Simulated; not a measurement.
# Which axis? Three views of Cs₂CuCl₄

Cs₂CuCl₄ in the orthorhombic space group Pnma, with a = 9.731 Å, b = 7.529 Å and c = 12.131 Å. This is the relaxed structure, by PBEsol.

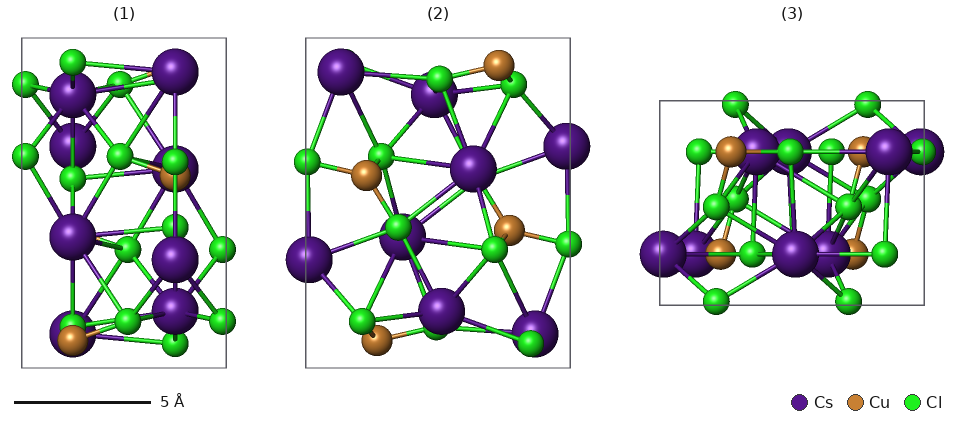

## Read from the plot

1. Panel (1) looks down which axis?
2. Panel (2) looks down which axis?
3. Panel (3) looks down which axis?

## Answers

1. Down a: its outline is spanned by b and c (7.53 by 12.13 Å), which the scale bar confirms.
2. Down b: its outline is spanned by a and c (9.73 by 12.13 Å), which the scale bar confirms.
3. Down c: its outline is spanned by a and b (9.73 by 7.53 Å), which the scale bar confirms.

Run time: 8.3 min on 4 threads of Arm Neoverse V1, shared host (cell relaxation, PBEsol, spin-polarised, Cs2CuCl4, 28 atoms, k-mesh 3×4×3, cutoff 420 eV).
